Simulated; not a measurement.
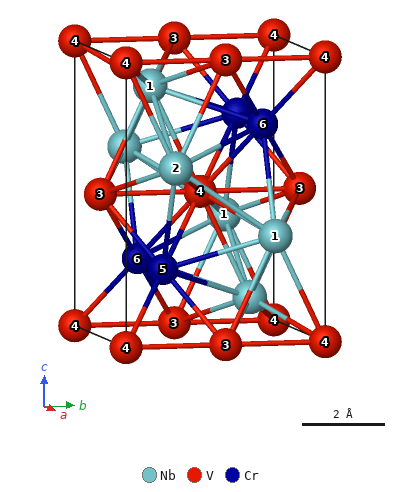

Fig. 1: The input geometry (ball-and-stick view of the cell 2 times as large as that of the calculation, set on its symmetry axes, seen slightly off an axis; atoms are numbered from 1 in the order of the input). An atom can appear more than once, as a periodic image.

**Run report: NbVCr, single-point calculation**

- system: NbVCr (Imma, 6 atoms in the cell)
- method: DFT LDA, scalar-relativistic, plane waves, PAW, no spin polarisation

The structure derives from a Materials Project entry. Figures and captions count atoms from 1; the log counts them from 0 in places.

Input
```yaml
crystal:
  lattice:
    - [-2.462417099, 2.52026453, 3.5074064029]
    - [2.462417099, -2.52026453, 3.5074064029]
    - [2.462417099, 2.52026453, -3.5074064029]
  atoms:
    - { symbol: Nb, position: [0.12625558, 0.37625558, 0.75] }
    - { symbol: Nb, position: [0.87374442, 0.62374442, 0.25] }
    - { symbol: V, position: [0.5, 0.0, 0.5] }
    - { symbol: V, position: [0.0, 0.0, 0.0] }
    - { symbol: Cr, position: [0.5, 0.0, 0.0] }
    - { symbol: Cr, position: [0.5, 0.5, 0.5] }
basis:
  ecutwfc: 420
  fft_grid_basis: typed
kpoints:
  mp_grid: { grid: [10, 10, 10] }
hamiltonian:
  xc: lda
  pseudopotentials: { kind: paw }
scf:
  occupations: { method: gaussian, width: 0.05 }
  n_extra_bands: 6
output:
  forces: true
  stress: false
  eigenvalues: true
  bader: false
  write_density: false
  volumetric_format: npy
  band_densities:
    - { e_range: [-0.25, 0.25] }
    - { e_range: [-1.2, 0.0] }
    - { e_range: [0.0, 1.2] }
    - { e_range: [-6.66, -4.43] }
    - { e_range: [-4.43, -2.21] }
  dos:
    e_range: [-30, 8]
    de: 0.02
    method: { smearing: { sigma: 0.03, scheme: gaussian } }
    projected: { site_lists: { Cr: [Cr], Nb: [Nb], V: [V] } }
checkpoint:
  read: start.run
  write: ck
  compress: false
  write_wavefunctions: false
  write_every: 100000
```

Launched with:
```bash
dft run input.yaml --threads 2 --pin off --max-ram 4096MiB --backend cpu --events-out ev --progress --plain --runs-dir out
```

Output
```
scf.n_extra_bands = 6 over 40 filled bands (N_el = 80.0): the run solves 46 bands
Engine: dft, x86_64-unknown-linux-gnu
Pseudopotentials: kind: paw
Pseudopotential: Nb, paw, valence charge 13, recommended cutoff 420 eV (normal), Nb.paw
Pseudopotential: V, paw, valence charge 13, recommended cutoff 420 eV (normal), V.paw
Pseudopotential: Cr, paw, valence charge 14, recommended cutoff 420 eV (normal), Cr.paw
Functional definition: SPW92
  exchange = slater_x
  correlation = pw_c
Crystal: 6 atoms, lattice volume = 87.067 Å³
Basis set: ecut = 420 eV, 1715 PW (Γ)
Bands: 46, of which v1, the nominal top of the filled ones, is band 40 counted from 1 (39 counted from 0)
Symmetry: 8 space group operations
Space group: Imma (ITA 74), of the structure as read, at distance tolerance 4.4e-5 Å
k-points: 171 of 1000
Non-local potential: Nb, projectors of the file, l = 0: 3, l = 1: 2, l = 2: 2, l = 3: 1
Non-local potential: V, projectors of the file, l = 0: 3, l = 1: 2, l = 2: 3, l = 3: 1
Non-local potential: Cr, projectors of the file, l = 0: 3, l = 1: 2, l = 2: 3, l = 3: 1
PAW form: soft (Blöchl's): semilocal exchange-correlation on the pseudo side does not see the compensation charge
PAW frozen core: Nb, regenerated for the run's functional, and the local potential with it (the file was generated under x = pbe(κ = 0.804, μ = 0.2195149727645171), c = pbe(β = 0.06672455060314922))
PAW frozen core: V, regenerated for the run's functional, and the local potential with it (the file was generated under x = pbe(κ = 0.804, μ = 0.2195149727645171), c = pbe(β = 0.06672455060314922))
PAW frozen core: Cr, regenerated for the run's functional, and the local potential with it (the file was generated under x = pbe(κ = 0.804, μ = 0.2195149727645171), c = pbe(β = 0.06672455060314922))
PAW one-centre angular grid: Nb, 590 points (default); XC on 64 Gauss nodes
PAW one-centre angular grid: V, 590 points (default); XC on 64 Gauss nodes
PAW one-centre angular grid: Cr, 590 points (default); XC on 64 Gauss nodes
Initial density: read from a saved state, or passed on in memory by an earlier SCF of this step, an earlier step, the calling program or the single point that the run made first
Stability of the state it starts from, as read at its close in the unpolarized treatment: not read negative (Ritz values of 1 − χ₀K, real part plus size of imaginary part, from 1.1 to 1.3, by its mixing steps under the symmetry group of the SCF that read it)
Initial wavefunctions: pseudopotential atomic-orbital guess
Functional: x = slater, c = lda
iter 1 solved again at ethr=2.13e-6 eV; its pass at ethr=3.10e-3 eV (dr2=1.70e-3 eV) is discarded
SCF iter   1: F=—  HF=-21252.531969 eV  |F-HF|=—  |Δ(HF+E_count)|=         —  Δρ=6.44e-6  dr2=2.59e-8  ethr=2.13e-6  ⟨swp⟩=3.1  Hψ=43074  notcnv=0
eigensolver tolerance schedule: the retry pair's looser diagonalisation over-reported the residual by 65695.14 of it (diagonalisation noise at an unbounded share of the residual, at the tolerance the schedule requests for it); recorded, not acted on — ethr = c·dr2/N_el stays at c = 1.0e-1
preconditioner: auto → Kerker (q_TF=auto, 2.690 Å⁻¹)  [metal: Δε(μ)=0.008 eV  Ē_g=2.867 eV  σ=0.050 eV  W_gap=0.09  n_scr=26 (ndim 8)  ℏωp=22.5 eV  f_vac=0.000  D(μ)=3.15/eV (n_scr^D=26)]
SCF iter   2: F=—  HF=-21252.531968 eV  |F-HF|=—  |Δ(HF+E_count)|=   9.50e-7  Δρ=2.11e-6  dr2=2.48e-9  ethr=3.24e-11  ⟨swp⟩=7.4  Hψ=32444  notcnv=0
SCF iter   3: F=-21252.531968 eV  HF=-21252.531968 eV  |F-HF|=4.77e-10  |Δ(HF+E_count)|=  5.53e-10  Δρ=1.06e-6  dr2=8.69e-10  ethr=3.09e-12  ⟨swp⟩=1.4  Hψ=20175  notcnv=0
SCF 1 converged in 3 iterations: F = -21252.531968 eV  dr2 = 8.69e-10
  greatest PAW one-centre occupation: 1.000 electrons in one spin orbital (limit 2), on the Cr atom at site 5 (counted from 0), in its partial waves of l = 0
NSCF: frozen V_eff on 171 k-points
SCF converged after 3 iterations
Free energy (F): -21252.531968 eV
Harris-Foulkes:  -21252.531968 eV  (|F-HF|=4.77e-10)
Internal energy: -21252.528034 eV  (E = F + TS)
E sigma→0 (E₀):  -21252.530001 eV
Entropy (-TS):   -0.003934 eV (-0.656 meV/atom)
Fermi energy:    17.275335 eV
--- Per-component energies (eV) ---
  E_band       = -754.436364
  E_kinetic    = 2146.285499
  E_local      = -6030.375197  (includes V_loc(G=0)·N_el)
  E_nonlocal   = 329.606461
  E_hartree    = 2504.423408
  E_xc         = -885.313061
  E_vxc        = -1111.292683  (∫ρ·V_xc dr)
  E_paw        = -10333.609818  (= ΣΔE_a)
  E_vpaw       = -1097.507726  (= ΣTr[D̂ρ^β])
  E_aug_tail   = 0.001228  (compensation charges beyond the density's cutoff)
  E_ewald      = -8985.820491
  E_core_change = 2.273938  (= ΣΔE_core)
  E_smearing   = -0.003934  (= −TS)
  E_closure    = 0.000000  (closes the sum)
  Σ components = -21252.531968   (vs F -21252.531968, Δ=0.00e0)
--- Forces (eV/Å), atoms counted from 1 ---
  atom   1  Nb     0.00000000     0.00000000     0.00158741
  atom   2  Nb     0.00000000    -0.00000000    -0.00158741
  atom   3  V      0.00000000    -0.00000000     0.00000000
  atom   4  V      0.00000000     0.00000000     0.00000000
  atom   5  Cr     0.00000000     0.00000000    -0.00000000
  atom   6  Cr     0.00000000     0.00000000    -0.00000000
  max |Σ_I F_I| component: 8.68e-30 eV/Å
--- Band table (eV; the first three rows and the last of 171) ---
  k-point 0: bands = ["-53.4012", "-53.3059", "-45.8673", "-45.7470", "-37.1714", "-37.0710", "-25.4358", "-25.1148", "-25.1012", "-25.0247", "-25.0145", "-24.7646", "-20.3916", "-20.0285", "-20.0250", "-19.9533", "-19.9322", "-19.6077", "-13.3872", "-13.3799", "-13.3768", "-13.1142", "-13.0960", "-13.0759", "10.6344", "13.3861", "14.1258", "14.1655", "14.2204", "15.1503", "15.2940", "15.3889", "15.7830", "15.7865", "15.7971", "15.8155", "16.8068", "16.9713", "17.1050", "17.8469", "17.8499", "17.9480", "18.2783", "18.3937", "18.6962", "18.8479"]
  k-point 1: bands = ["-53.3988", "-53.3082", "-45.8645", "-45.7500", "-37.1691", "-37.0735", "-25.4194", "-25.1115", "-25.0984", "-25.0259", "-25.0161", "-24.7808", "-20.3742", "-20.0284", "-20.0229", "-19.9568", "-19.9357", "-19.6283", "-13.3879", "-13.3841", "-13.3713", "-13.1175", "-13.0915", "-13.0780", "10.7925", "13.4664", "14.0518", "14.2594", "14.2772", "15.0612", "15.2808", "15.3105", "15.7911", "15.8217", "15.8548", "16.0094", "16.6500", "16.9349", "17.0055", "17.8150", "17.8502", "17.9463", "18.2713", "18.3790", "18.7471", "18.8478"]
  k-point 2: bands = ["-53.3921", "-53.3149", "-45.8562", "-45.7589", "-37.1623", "-37.0808", "-25.3719", "-25.1023", "-25.0905", "-25.0298", "-25.0210", "-24.8278", "-20.3232", "-20.0276", "-20.0177", "-19.9661", "-19.9448", "-19.6879", "-13.3972", "-13.3950", "-13.3486", "-13.1361", "-13.0800", "-13.0743", "11.2483", "13.6972", "13.8038", "14.5170", "14.5300", "14.9582", "15.2891", "15.2915", "15.7939", "15.8919", "15.9060", "16.2063", "16.2271", "16.7943", "16.8285", "17.7257", "17.8289", "17.8767", "18.2773", "18.3609", "18.3920", "18.8961"]
  k-point 170: bands = ["-53.4002", "-53.3059", "-45.8701", "-45.7474", "-37.1249", "-37.1195", "-25.4114", "-25.0854", "-25.0851", "-25.0113", "-25.0083", "-24.7630", "-20.4256", "-20.0716", "-20.0530", "-19.9740", "-19.9427", "-19.6104", "-13.4394", "-13.4098", "-13.2512", "-13.2324", "-13.0624", "-13.0370", "13.3394", "13.5505", "14.2196", "14.2422", "15.2347", "15.3076", "15.4653", "15.5402", "15.5503", "15.5771", "15.9474", "15.9663", "16.2666", "16.3776", "16.3999", "16.8132", "16.9494", "17.5311", "18.1038", "18.4743", "18.4909", "18.6754"]
--- Band densities, each state counted as filled ---
  window                                       electrons  max residual (eV)  cut levels
  e_range: [-0.25, 0.25]                        1.622000             9.9e-5           0
  e_range: [-1.2, 0]                            9.684000             2.1e-6           0
  e_range: [0, 1.2]                             8.716000             1.7e-6           0
  e_range: [-6.66, -4.43]                       1.166000             1.5e-6           0
  e_range: [-4.43, -2.21]                       9.900000             2.4e-6           0
```

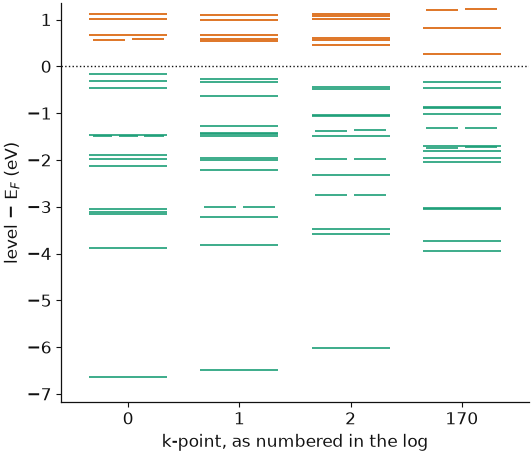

Fig. 2: Kohn–Sham levels near the Fermi level (dotted) at the few k-points that the log prints; levels within 0.02 eV of each other stand side by side. The system is metallic on the full mesh.

Results in brief

| quantity | value |
| --- | --- |
| outcome | converged |
| space group (tolerance 0.01 Å) | Imma (74) |
| electrons treated | 80 |
| free energy | −21252.5320 eV |
| Fermi energy | 17.275 eV |
| gap on the k-point mesh | none (metallic) |
| largest force (length of the vector) | 0.002 eV/Å |
| hardware | 2 threads of Intel Xeon @ 2.50GHz (Skylake/Cascade Lake), 189 GiB of memory available, shared host |
| wall time | 56 s (CPU time 1.8 min) |
| peak memory | 0.86 GiB |

The run has no spin polarisation, so a magnetic state may lie lower.
